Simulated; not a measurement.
# Relaxation around C on the O site in BaO

C on the O site in BaO, a crystal with space group Fm3̄m: charge state +1, in a supercell of 54 atoms whose total spin moment was set to 3 μB. The atoms were relaxed with r²SCAN.

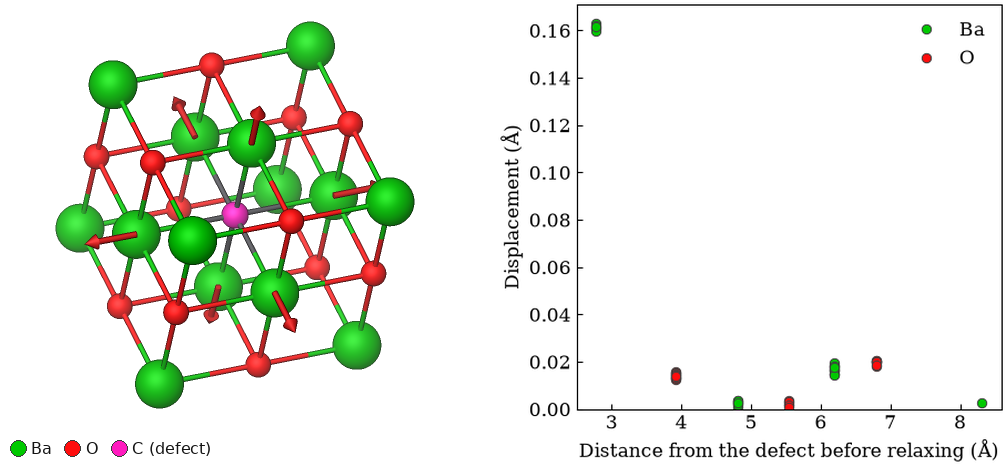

Left: the surroundings of the defect before relaxing, with arrows 9 times as long as the displacements. Right: how far each other atom moves.

The nearest neighbours of the C atom are six Ba. Their distance from it grows from 2.77 to 2.93 Å on average. The largest displacement of another atom is 0.16 Å; beyond 5.9 Å, half the shortest distance between a defect and its periodic image, no atom moves by more than 0.03 Å.

The run (relaxation of atoms, r2SCAN, spin-polarised, Ba27CO26, 54 atoms, charge +1, k-mesh 1×1×1, cutoff 500 eV) took 5.6 min on 4 threads of Arm Neoverse V1, shared host.
